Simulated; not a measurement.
# SrHg: crystal structure

SrHg (space group Pm3̄m, No. 221), with a = 3.853 Å. The picture shows the structure after relaxing cell and atoms with LDA.

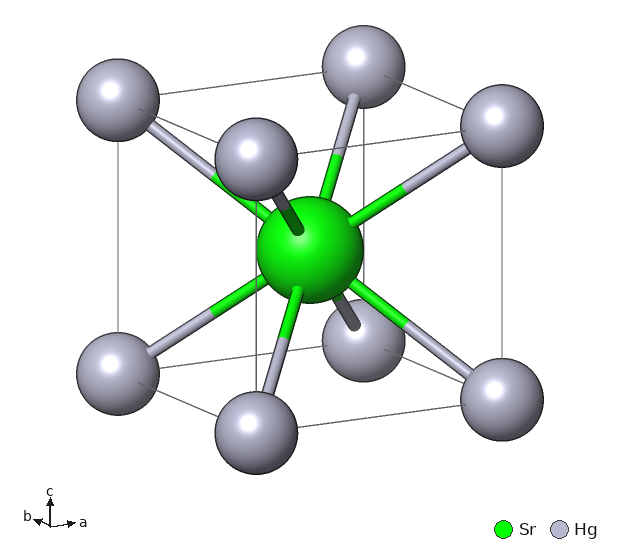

The frame is the conventional cell.

Each Sr has eight Hg and six Sr neighbours, eight at 3.34 Å and six at 3.85 Å. Around each Hg lie eight Sr, at the corners of a regular cube, 3.34 Å away.

The conventional cell holds 1 formula unit in 57.2 Å³, which makes a density of 8.37 g/cm³. Whether SrHg takes this structure at room conditions isn't tested here.

Run time: 14 s on 1 thread of Intel Xeon Platinum 8259CL at 2.50GHz (Skylake/Cascade Lake), shared host (cell relaxation, LDA, SrHg, 2 atoms, k-mesh 10×10×10, cutoff 420 eV).
